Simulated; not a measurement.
# Bands of CsCl along high-symmetry lines

CsCl, cubic, space group Pm3̄m (No. 221), a = 4.123 Å. The plot shows bands taken from an LDA calculation by the program (a plane-wave cutoff of 420 eV and 6 × 6 × 6 k-points). Dots are the computed points. Zero is the top of the valence band.

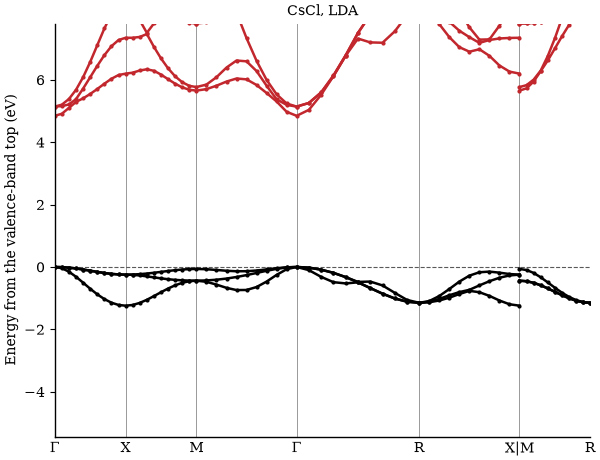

## Exercises

1. Where on the path is the highest filled state?
2. Where does the lowest empty state lie?
3. Is the gap on this path direct, and how large is it?

## Answers

1. At Γ.
2. At Γ.
3. Direct, 4.85 eV.

Gaps from LDA tend to fall short of measured ones, often by a third or more. Spin–orbit coupling isn't included.

The run (SCF, optical response and bands, LDA, CsCl, 2 atoms, k-mesh 6×6×6, cutoff 420 eV, dense mesh 8×8×8) took 5.4 s on 4 threads of Arm Neoverse V2, shared host.
